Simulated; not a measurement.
**Mg: single points about a listed cell**

How do energy, forces, pressure and gap of Mg change under moves of single atoms, further strains and shifts, swapped elements? Each case is one self-consistent run.

Computed with an electronic-structure code (DFT PBE, scalar-relativistic, plane waves, PAW, unless a step's input says otherwise).

1 further run of the same task is left out (set aside as unsound or not needed).

## Step 1: Starting point

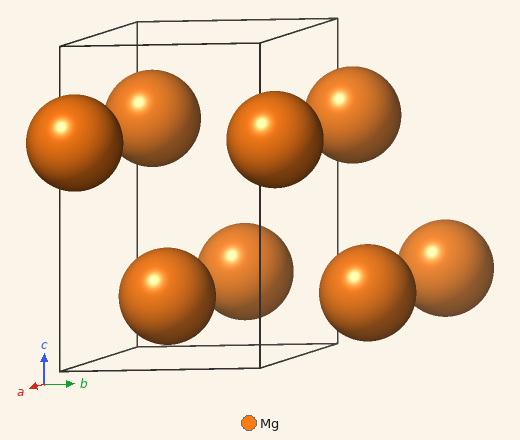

Start, viewed slightly off an axis; magnesium orange. 2×2×1 cells are drawn.

Structure file:

```
Mg
1.0
     3.20927    0.00000    0.00000
    -1.60464    2.77931    0.00000
     0.00000    0.00000    5.21033
Mg
2
Cartesian
  0.0000 1.8529 1.3026
  1.6046 0.9264 3.9077
```

The structure comes from the Crystallography Open Database.

## Step 2: Substitution of an element, cell strained: Mg → Zn, first probe

Against the listed cell: Zn takes all sites of Mg, and lengths are scaled by 0.919 as a first guess of the size; strain xx, yy, zz, yz, xz, xy = -2.1, -2.1, +6.9, +0.0, +0.0, +0.0 %.

File input.yaml:

```yaml
crystal:
  lattice:
    - [2.8890031676, 0.0, 0.0]
    - [-1.4445015837, 2.5019501348, 0.0]
    - [0.0, 0.0, 5.1213827937]
  atoms:
    - { symbol: Zn, position: [0.3333333333, 0.6666666667, 0.25] }
    - { symbol: Zn, position: [0.6666666667, 0.3333333333, 0.75] }
basis:
  ecutwfc: 420
kpoints:
  mp_grid: { grid: [9, 9, 4] }
hamiltonian:
  xc: pbe
scf:
  occupations: { method: gaussian, width: 0.1 }
output:
  forces: true
  stress: true
  eigenvalues: true
```

Log (excerpt; [...] marks lines left out):

```text
[...]
SCF converged after 6 iterations
Free energy (F): -6637.819343 eV
[...]
E sigma→0 (E₀):  -6637.817089 eV
Entropy (-TS):   -0.004507 eV (-2.253 meV/atom)
Fermi energy:    8.434915 eV
[...]
--- Forces (eV/Å), atoms counted from 1 ---
  atom   1  Zn     0.00000000    -0.00000000    -0.00000000
  atom   2  Zn    -0.00000000     0.00000000     0.00000000
[...]
--- Stress (GPa, compression-positive) ---
       -7.859626       0.000000      -0.000000
        0.000000      -7.859626       0.000000
       -0.000000       0.000000      -7.384350
  P = ⅓ Tr σ = -7.7012 GPa (-77.012 kbar)
--- Band table (eV; the first three rows and the last of 36) ---
  k-point 0: bands = ["-0.5716", "0.6310", "1.0609", "1.1715", "1.1715", "1.2124", "1.2124", "1.3935", "1.3935", "1.5729", "1.5729", "5.7344", "5.8273", "21.5939", "22.5298", "22.5298"]
[...]
```

Run time: 1.5 s. Hardware: 1 thread of an x86-64 CPU, shared host; peak memory 0.41 GiB.

## Step 3: Substitution of an element, cell strained: Mg → Zn

input.yaml, as its differences from that of step 2:

```diff
@@ -11,3 +11,3 @@
 kpoints:
-  mp_grid: { grid: [9, 9, 4] }
+  mp_grid: { grid: [18, 18, 8] }
 hamiltonian:
@@ -20 +20,2 @@
   eigenvalues: true
+  populations: true
```

Log (excerpt; [...] marks lines left out):

```text
Warning: RAYON_NUM_THREADS=1 ignored (pool sized by the plan → 1); use --threads N
[...]
Pseudopotentials: kind: paw
Pseudopotential: Zn, paw, valence charge 12, recommended cutoff 420 eV (normal), Zn.paw
Functional definition: PBE
[...]
Crystal: 2 atoms, lattice volume = 37.018 Å³
Basis set: ecut = 420 eV, 713 PW (Γ), exchange–correlation on 40×40×72 points (8 copies of the dense FFT grid, shifted against one another)
Bands: 16, of which v1, the nominal top of the filled ones, is band 12 counted from 1 (11 counted from 0)
Symmetry: 24 space group operations
Space group: P63/mmc (ITA 194), of the structure as read, at distance tolerance 3.3e-5 Å
k-points: 185 of 2592
[...]
SCF iter   1: F=—  HF=-6637.817537 eV  |F-HF|=—  |Δ(HF+E_count)|=         —  Δρ=2.25e-3  dr2=1.06e-3  ethr=1.77e-3  ⟨swp⟩=5.2  Hψ=14369  notcnv=0
[...]
SCF iter   7: F=-6637.816602 eV  HF=-6637.816602 eV  |F-HF|=4.44e-8  |Δ(HF+E_count)|=   4.74e-8  Δρ=1.27e-5  dr2=3.77e-8  ethr=4.17e-10  ⟨swp⟩=3.0  Hψ=12155  notcnv=0
[...]
SCF converged after 7 iterations
Free energy (F): -6637.816602 eV
[...]
E sigma→0 (E₀):  -6637.814729 eV
Entropy (-TS):   -0.003747 eV (-1.874 meV/atom)
Fermi energy:    8.367972 eV
[...]
--- Forces (eV/Å), atoms counted from 1 ---
  atom   1  Zn     0.00000000    -0.00000000    -0.00000000
  atom   2  Zn    -0.00000000     0.00000000     0.00000000
[...]
--- Stress (GPa, compression-positive) ---
       -9.577317       0.000000      -0.000000
        0.000000      -9.577317       0.000000
       -0.000000       0.000000      -6.256108
  P = ⅓ Tr σ = -8.4702 GPa (-84.702 kbar)
--- Band table (eV; the first three rows and the last of 185) ---
  k-point 0: bands = ["-0.5739", "0.6153", "1.0404", "1.1586", "1.1586", "1.1994", "1.1994", "1.3737", "1.3737", "1.5528", "1.5528", "5.7279", "5.8220", "21.5881", "22.5276", "22.5276"]
[...]
--- Löwdin populations: 2 sites ---
  site symbol       q [e]
     0     Zn     11.5221
     1     Zn     11.5221
  spilling = 0.039825 (of n_electrons = 24.000000)
```

Run time: 12 s. Hardware: 1 thread of an x86-64 CPU, shared host; peak memory 0.49 GiB.

Site by site:

```csv
atom,Löwdin electrons
Zn1,11.52
Zn2,11.52
```

The Löwdin counts miss 0.96 of the 24 electrons, which the atomic orbitals do not span, so they are no charges.

## Step 4: A distortion that keeps the symmetry

Against the listed cell: strain xx, yy, zz, yz, xz, xy = -3.0, -3.0, +3.0, +0.0, +0.0, +0.0 %.

File input.yaml:

```yaml
crystal:
  lattice:
    - [3.1120947905, 0.0, 0.0]
    - [-1.5560473952, 2.6951531476, 0.0]
    - [0.0, 0.0, 5.3651810076]
  atoms:
    - { symbol: Mg, position: [0.3333333333, 0.6666666667, 0.25] }
    - { symbol: Mg, position: [0.6666666667, 0.3333333333, 0.75] }
basis:
  ecutwfc: 420
kpoints:
  mp_grid: { grid: [15, 15, 8] }
hamiltonian:
  xc: pbe
scf:
  occupations: { method: gaussian, width: 0.1 }
output:
  forces: true
  stress: true
  eigenvalues: true
  populations: true
```

Log:

```text
Warning: RAYON_NUM_THREADS=1 ignored (pool sized by the plan → 1); use --threads N
Engine: dft, x86_64-unknown-linux-gnu
[... 1 set-up line as earlier in the session ...]
Pseudopotential: Mg, paw, valence charge 10, recommended cutoff 420 eV (normal), Mg.paw
[... 1 set-up line as earlier in the session ...]
  parameter kappa = 0.804
  parameter beta = 0.06672455060314922
  exchange = pbe_x(kappa = kappa, mu = beta*pi^2/3)
  correlation = pbe_c(beta = beta)
Crystal: 2 atoms, lattice volume = 45.001 Å³
Basis set: ecut = 420 eV, 893 PW (Γ), exchange–correlation on 48×48×72 points (8 copies of the dense FFT grid, shifted against one another)
Bands: 14, of which v1, the nominal top of the filled ones, is band 10 counted from 1 (9 counted from 0)
[... 1 set-up line as earlier in the session ...]
Space group: P63/mmc (ITA 194), of the structure as read, at distance tolerance 3.6e-5 Å
k-points: 135 of 1800
Non-local potential: Mg, projectors of the file, l = 0: 3, l = 1: 2, l = 2: 1
PAW form: soft (Blöchl's): semilocal exchange-correlation on the pseudo side does not see the compensation charge
PAW one-centre angular grid: Mg, 110 points (default); XC on 64 Gauss nodes
Initial density: superposition of atomic densities (neutral atoms: chi_scale 0, normalization atom), corrected by the library's trained network
Initial wavefunctions: pseudopotential atomic-orbital guess
Functional: x = pbe(κ = 0.804, μ = 0.2195149727645171), c = pbe(β = 0.06672455060314922)
SCF iter   1: F=—  HF=-3847.581574 eV  |F-HF|=—  |Δ(HF+E_count)|=         —  Δρ=8.99e-4  dr2=4.47e-4  ethr=1.77e-3  ⟨swp⟩=5.1  Hψ=9534  notcnv=0
preconditioner: auto → Kerker (q_TF=auto, 2.383 Å⁻¹)  [metal: Δε(μ)=0.026 eV  Ē_g=7.038 eV  σ=0.100 eV  W_gap=0.14  n_scr=10 (ndim 8)  ℏωp=11.1 eV  f_vac=0.000  D(μ)=1.34/eV (n_scr^D=2)]
SCF iter   2: F=—  HF=-3847.581219 eV  |F-HF|=—  |Δ(HF+E_count)|=   3.55e-4  Δρ=5.63e-4  dr2=1.73e-4  ethr=2.24e-6  ⟨swp⟩=2.2  Hψ=4031  notcnv=0
SCF iter   3: F=—  HF=-3847.581224 eV  |F-HF|=—  |Δ(HF+E_count)|=   4.87e-6  Δρ=2.51e-4  dr2=2.49e-5  ethr=8.64e-7  ⟨swp⟩=2.0  Hψ=3204  notcnv=0
SCF iter   4: F=—  HF=-3847.581287 eV  |F-HF|=—  |Δ(HF+E_count)|=   6.35e-5  Δρ=1.12e-4  dr2=3.68e-6  ethr=1.25e-7  ⟨swp⟩=2.0  Hψ=3229  notcnv=0
SCF iter   5: F=—  HF=-3847.581286 eV  |F-HF|=—  |Δ(HF+E_count)|=   1.46e-6  Δρ=6.78e-5  dr2=1.09e-6  ethr=1.84e-8  ⟨swp⟩=2.0  Hψ=3244  notcnv=0
SCF iter   6: F=—  HF=-3847.581285 eV  |F-HF|=—  |Δ(HF+E_count)|=   7.86e-7  Δρ=2.31e-5  dr2=1.27e-7  ethr=5.46e-9  ⟨swp⟩=2.0  Hψ=2967  notcnv=0
SCF iter   7: F=-3847.581285 eV  HF=-3847.581285 eV  |F-HF|=6.00e-9  |Δ(HF+E_count)|=   1.01e-7  Δρ=4.48e-6  dr2=4.75e-9  ethr=5.00e-10  ⟨swp⟩=4.0  Hψ=5461  notcnv=0
SCF 1 converged in 7 iterations: F = -3847.581285 eV  dr2 = 4.75e-9
SCF converged after 7 iterations
Free energy (F): -3847.581285 eV
Harris-Foulkes:  -3847.581285 eV  (|F-HF|=6.00e-9)
Internal energy: -3847.574556 eV  (E = F + TS)
E sigma→0 (E₀):  -3847.577921 eV
Entropy (-TS):   -0.006729 eV (-3.364 meV/atom)
Fermi energy:    5.816662 eV
--- Per-component energies (eV) ---
  E_band       = -711.185489
  E_kinetic    = 149.959417
  E_local      = -3226.209312  (includes V_loc(G=0)·N_el)
  E_nonlocal   = 191.383339
  E_hartree    = 1151.733102
  E_xc         = -56.997481
  E_vxc        = -73.536300  (∫ρ·V_xc dr)
  E_paw        = -584.914601  (= ΣΔE_a)
  E_vpaw       = -56.251230  (= ΣTr[D̂ρ^β])
  E_aug_tail   = -0.000006  (compensation charges beyond the density's cutoff)
  E_ewald      = -1472.529014
  E_smearing   = -0.006729  (= −TS)
  E_closure    = 0.000000  (closes the sum)
  Σ components = -3847.581285   (vs F -3847.581285, Δ=0.00e0)
--- Forces (eV/Å), atoms counted from 1 ---
  atom   1  Mg    -0.00000000    -0.00000000     0.00000000
  atom   2  Mg     0.00000000     0.00000000    -0.00000000
  max |Σ_I F_I| component: 3.24e-17 eV/Å
--- Stress (GPa, compression-positive) ---
        1.996450      -0.000000      -0.000000
       -0.000000       1.996450       0.000000
       -0.000000       0.000000      -1.135867
  P = ⅓ Tr σ = 0.9523 GPa (9.523 kbar)
--- Band table (eV; the first three rows and the last of 135) ---
  k-point 0: bands = ["-70.1488", "-70.1464", "-36.9199", "-36.8909", "-36.8844", "-36.8844", "-36.8808", "-36.8808", "-1.2010", "3.8154", "4.0263", "17.1092", "17.5080", "17.5080"]
  k-point 1: bands = ["-70.1487", "-70.1465", "-36.9188", "-36.8920", "-36.8843", "-36.8843", "-36.8810", "-36.8810", "-1.1188", "2.7392", "5.2452", "15.7630", "17.5682", "17.5682"]
  k-point 2: bands = ["-70.1485", "-70.1468", "-36.9157", "-36.8951", "-36.8839", "-36.8839", "-36.8813", "-36.8813", "-0.8726", "1.7106", "6.7018", "13.7976", "17.7409", "17.7409"]
  k-point 134: bands = ["-70.1445", "-70.1445", "-36.9110", "-36.9110", "-36.9051", "-36.9051", "-36.8951", "-36.8951", "6.1678", "6.1678", "6.5564", "6.5564", "7.6561", "7.6561"]
--- Löwdin populations: 2 sites ---
  site symbol       q [e]
     0     Mg      9.4574
     1     Mg      9.4574
  spilling = 0.054263 (of n_electrons = 20.000000)
```

Wall time 4.5 s (1 thread of an x86-64 CPU, shared host); peak memory 0.46 GiB.

By site:

| atom | Löwdin electrons |
| --- | --- |
| Mg1 | 9.46 |
| Mg2 | 9.46 |

The Löwdin counts miss 1.09 of the 20 electrons, which the atomic orbitals do not span, so they are no charges.

## Step 5: Substitution of an element, cell strained: Mg → Ca, first probe

Against the listed cell: Ca takes all sites of Mg, and lengths are scaled by 1.149 as a first guess of the size; strain xx, yy, zz, yz, xz, xy = +4.5, +4.5, +4.5, +0.0, +0.0, +0.0 %.

File input.yaml:

```yaml
crystal:
  lattice:
    - [3.852547478, 0.0, 0.0]
    - [-1.9262737389, 3.3364039853, 0.0]
    - [0.0, 0.0, 6.2547040653]
  atoms:
    - { symbol: Ca, position: [0.3333333333, 0.6666666667, 0.25] }
    - { symbol: Ca, position: [0.6666666667, 0.3333333333, 0.75] }
basis:
  ecutwfc: 420
kpoints:
  mp_grid: { grid: [6, 6, 4] }
hamiltonian:
  xc: pbe
scf:
  occupations: { method: gaussian, width: 0.1 }
output:
  forces: true
  stress: true
  eigenvalues: true
```

Log (excerpt; [...] marks lines left out):

```text
Warning: RAYON_NUM_THREADS=1 ignored (pool sized by the plan → 1); use --threads N
[...]
[... 1 set-up line as earlier in the session ...]
Pseudopotential: Ca, paw, valence charge 10, recommended cutoff 420 eV (normal), Ca.paw
[... 1 set-up line as earlier in the session ...]
[...]
Crystal: 2 atoms, lattice volume = 80.396 Å³
Basis set: ecut = 420 eV, 1557 PW (Γ), exchange–correlation on 54×54×90 points (8 copies of the dense FFT grid, shifted against one another)
Bands: 14, of which v1, the nominal top of the filled ones, is band 10 counted from 1 (9 counted from 0)
[... 1 set-up line as earlier in the session ...]
Space group: P63/mmc (ITA 194), of the structure as read, at distance tolerance 4.3e-5 Å
k-points: 21 of 144
[...]
SCF iter   1: F=—  HF=-3633.680870 eV  |F-HF|=—  |Δ(HF+E_count)|=         —  Δρ=1.38e-3  dr2=2.94e-3  ethr=1.77e-3  ⟨swp⟩=7.2  Hψ=1889  notcnv=0
[...]
SCF iter   6: F=-3633.681310 eV  HF=-3633.681310 eV  |F-HF|=7.96e-9  |Δ(HF+E_count)|=   7.93e-9  Δρ=4.12e-6  dr2=3.00e-8  ethr=5.00e-10  ⟨swp⟩=5.1  Hψ=1364  notcnv=0
[...]
SCF converged after 6 iterations
Free energy (F): -3633.681310 eV
[...]
E sigma→0 (E₀):  -3633.673150 eV
Entropy (-TS):   -0.016320 eV (-8.160 meV/atom)
Fermi energy:    5.336192 eV
[...]
--- Forces (eV/Å), atoms counted from 1 ---
  atom   1  Ca    -0.00000000    -0.00000000     0.00000000
  atom   2  Ca     0.00000000     0.00000000     0.00000000
[...]
--- Stress (GPa, compression-positive) ---
        0.757676       0.000000       0.000000
       -0.000000       0.757676       0.000000
        0.000000       0.000000       1.570929
  P = ⅓ Tr σ = 1.0288 GPa (10.288 kbar)
--- Band table (eV; the first three rows and the last of 21) ---
  k-point 0: bands = ["-36.6046", "-36.5871", "-17.6743", "-17.5426", "-17.5426", "-17.5192", "-17.5192", "-17.5068", "1.1809", "4.2972", "5.1924", "7.6716", "7.6716", "7.7072"]
[...]
```

It took 1.2 s on 1 thread of an x86-64 CPU, shared host; peak memory 0.43 GiB.

## Step 6: Substitution of an element, cell strained: Mg → Ca

input.yaml, as its differences from that of step 5:

```diff
@@ -11,3 +11,3 @@
 kpoints:
-  mp_grid: { grid: [6, 6, 4] }
+  mp_grid: { grid: [12, 12, 8] }
 hamiltonian:
@@ -20 +20,2 @@
   eigenvalues: true
+  populations: true
```

Log (excerpt; [...] marks lines left out):

```text
Warning: RAYON_NUM_THREADS=1 ignored (pool sized by the plan → 1); use --threads N
[...]
[... 3 set-up lines as earlier in the session ...]
[...]
Crystal: 2 atoms, lattice volume = 80.396 Å³
Basis set: ecut = 420 eV, 1557 PW (Γ), exchange–correlation on 54×54×90 points (8 copies of the dense FFT grid, shifted against one another)
Bands: 14, of which v1, the nominal top of the filled ones, is band 10 counted from 1 (9 counted from 0)
[... 2 set-up lines as earlier in the session ...]
k-points: 95 of 1152
[...]
SCF iter   1: F=—  HF=-3633.704264 eV  |F-HF|=—  |Δ(HF+E_count)|=         —  Δρ=1.61e-3  dr2=4.23e-3  ethr=1.77e-3  ⟨swp⟩=7.1  Hψ=8613  notcnv=0
[...]
SCF iter   6: F=-3633.704464 eV  HF=-3633.704464 eV  |F-HF|=2.02e-9  |Δ(HF+E_count)|=   2.80e-8  Δρ=2.50e-6  dr2=8.66e-9  ethr=3.96e-10  ⟨swp⟩=2.1  Hψ=4294  notcnv=0
[...]
SCF converged after 6 iterations
Free energy (F): -3633.704464 eV
[...]
E sigma→0 (E₀):  -3633.699850 eV
Entropy (-TS):   -0.009229 eV (-4.614 meV/atom)
Fermi energy:    5.361568 eV
[...]
--- Forces (eV/Å), atoms counted from 1 ---
  atom   1  Ca    -0.00000000    -0.00000000     0.00000000
  atom   2  Ca     0.00000000     0.00000000     0.00000000
[...]
--- Stress (GPa, compression-positive) ---
        0.833188       0.000000       0.000000
       -0.000000       0.833188       0.000000
        0.000000       0.000000       1.389350
  P = ⅓ Tr σ = 1.0186 GPa (10.186 kbar)
--- Band table (eV; the first three rows and the last of 95) ---
  k-point 0: bands = ["-36.6117", "-36.5942", "-17.6836", "-17.5478", "-17.5478", "-17.5244", "-17.5244", "-17.5162", "1.1804", "4.2965", "5.1913", "7.6697", "7.6697", "7.7021"]
[...]
--- Löwdin populations: 2 sites ---
  site symbol       q [e]
     0     Ca      9.5270
     1     Ca      9.5270
  spilling = 0.047301 (of n_electrons = 20.000000)
```

Wall time 7.4 s (1 thread of an x86-64 CPU, shared host); peak memory 0.5 GiB.

Site by site:

```
atom  Löwdin electrons
 Ca1              9.53
 Ca2              9.53
```

The Löwdin counts miss 0.95 of the 20 electrons, which the atomic orbitals do not span, so they are no charges.

## Step 7: A distortion that keeps the symmetry

The change: strain xx, yy, zz, yz, xz, xy = +0.0, +0.0, -3.0, +0.0, +0.0, +0.0 %.

File input.yaml:

```yaml
crystal:
  lattice:
    - [3.2091110689, 0.0, 0.0]
    - [-1.6045555344, 2.7791717093, 0.0]
    - [0.0, 0.0, 5.0537595835]
  atoms:
    - { symbol: Mg, position: [0.3333333333, 0.6666666667, 0.25] }
    - { symbol: Mg, position: [0.6666666667, 0.3333333333, 0.75] }
basis:
  ecutwfc: 420
kpoints:
  mp_grid: { grid: [15, 15, 8] }
hamiltonian:
  xc: pbe
scf:
  occupations: { method: gaussian, width: 0.1 }
output:
  forces: true
  stress: true
  eigenvalues: true
  populations: true
```

Log (excerpt; [...] marks lines left out):

```text
Warning: RAYON_NUM_THREADS=1 ignored (pool sized by the plan → 1); use --threads N
[...]
[... 3 set-up lines as earlier in the session ...]
[...]
Crystal: 2 atoms, lattice volume = 45.073 Å³
Basis set: ecut = 420 eV, 881 PW (Γ), exchange–correlation on 48×48×72 points (8 copies of the dense FFT grid, shifted against one another)
Bands: 14, of which v1, the nominal top of the filled ones, is band 10 counted from 1 (9 counted from 0)
[... 2 set-up lines as earlier in the session ...]
k-points: 135 of 1800
[...]
SCF iter   1: F=—  HF=-3847.604707 eV  |F-HF|=—  |Δ(HF+E_count)|=         —  Δρ=9.72e-4  dr2=5.01e-4  ethr=1.77e-3  ⟨swp⟩=5.0  Hψ=9479  notcnv=0
[...]
SCF iter   6: F=-3847.604330 eV  HF=-3847.604330 eV  |F-HF|=2.59e-9  |Δ(HF+E_count)|=   1.25e-8  Δρ=3.18e-6  dr2=2.10e-9  ethr=3.06e-11  ⟨swp⟩=2.1  Hψ=6627  notcnv=0
[...]
SCF converged after 6 iterations
Free energy (F): -3847.604330 eV
[...]
E sigma→0 (E₀):  -3847.602069 eV
Entropy (-TS):   -0.004522 eV (-2.261 meV/atom)
Fermi energy:    5.800203 eV
[...]
--- Forces (eV/Å), atoms counted from 1 ---
  atom   1  Mg     0.00000000     0.00000000     0.00000000
  atom   2  Mg     0.00000000    -0.00000000     0.00000000
[...]
--- Stress (GPa, compression-positive) ---
        0.393298      -0.000000      -0.000000
       -0.000000       0.393298       0.000000
       -0.000000       0.000000       1.237038
  P = ⅓ Tr σ = 0.6745 GPa (6.745 kbar)
--- Band table (eV; the first three rows and the last of 135) ---
  k-point 0: bands = ["-70.1696", "-70.1659", "-36.9421", "-36.9120", "-36.9120", "-36.9058", "-36.9058", "-36.9041", "-1.2072", "4.2619", "4.8504", "16.5174", "16.5174", "16.6028"]
[...]
--- Löwdin populations: 2 sites ---
  site symbol       q [e]
     0     Mg      9.4557
     1     Mg      9.4557
  spilling = 0.054427 (of n_electrons = 20.000000)
```

It took 4.5 s on 1 thread of an x86-64 CPU, shared host; peak memory 0.45 GiB.

Site by site:

```csv
atom,Löwdin electrons
Mg1,9.46
Mg2,9.46
```

The Löwdin counts miss 1.09 of the 20 electrons, which the atomic orbitals do not span, so they are no charges.

## Step 8: A distortion that keeps the symmetry

Against the listed cell: strain xx, yy, zz, yz, xz, xy = -3.5, -3.5, +5.5, +0.0, +0.0, +0.0 %.

input.yaml, as its differences from that of step 7:

```diff
@@ -2,5 +2,5 @@
   lattice:
-    - [3.2091110689, 0.0, 0.0]
-    - [-1.6045555344, 2.7791717093, 0.0]
-    - [0.0, 0.0, 5.0537595835]
+    - [3.0955028567, 0.0, 0.0]
+    - [-1.5477514283, 2.6807841114, 0.0]
+    - [0.0, 0.0, 5.4945535015]
   atoms:
@@ -20,2 +20 @@
   eigenvalues: true
-  populations: true
```

Log (excerpt; [...] marks lines left out):

```text
Warning: RAYON_NUM_THREADS=1 ignored (pool sized by the plan → 1); use --threads N
[...]
[... 3 set-up lines as earlier in the session ...]
[...]
Crystal: 2 atoms, lattice volume = 45.596 Å³
Basis set: ecut = 420 eV, 895 PW (Γ), exchange–correlation on 48×48×80 points (8 copies of the dense FFT grid, shifted against one another)
Bands: 14, of which v1, the nominal top of the filled ones, is band 10 counted from 1 (9 counted from 0)
[... 2 set-up lines as earlier in the session ...]
k-points: 135 of 1800
[...]
SCF iter   1: F=—  HF=-3847.566398 eV  |F-HF|=—  |Δ(HF+E_count)|=         —  Δρ=8.03e-4  dr2=3.54e-4  ethr=1.77e-3  ⟨swp⟩=5.0  Hψ=9532  notcnv=0
[...]
SCF iter   6: F=-3847.566017 eV  HF=-3847.566017 eV  |F-HF|=1.36e-9  |Δ(HF+E_count)|=   2.16e-8  Δρ=3.37e-6  dr2=5.44e-9  ethr=4.94e-10  ⟨swp⟩=4.2  Hψ=5761  notcnv=0
[...]
SCF converged after 6 iterations
Free energy (F): -3847.566017 eV
[...]
E sigma→0 (E₀):  -3847.563142 eV
Entropy (-TS):   -0.005750 eV (-2.875 meV/atom)
Fermi energy:    5.718225 eV
[...]
--- Forces (eV/Å), atoms counted from 1 ---
  atom   1  Mg    -0.00000000    -0.00000000     0.00000000
  atom   2  Mg     0.00000000     0.00000000     0.00000000
[...]
--- Stress (GPa, compression-positive) ---
        1.938480      -0.000000       0.000000
       -0.000000       1.938480       0.000000
        0.000000       0.000000      -1.885861
  P = ⅓ Tr σ = 0.6637 GPa (6.637 kbar)
--- Band table (eV; the first three rows and the last of 135) ---
  k-point 0: bands = ["-70.2754", "-70.2735", "-37.0454", "-37.0206", "-37.0096", "-37.0096", "-37.0068", "-37.0068", "-1.2544", "3.6072", "3.6582", "16.4755", "17.6302", "17.6302"]
[...]
```

It took 4.2 s on 1 thread of an x86-64 CPU, shared host; peak memory 0.47 GiB.

[end of part 1 of 2]
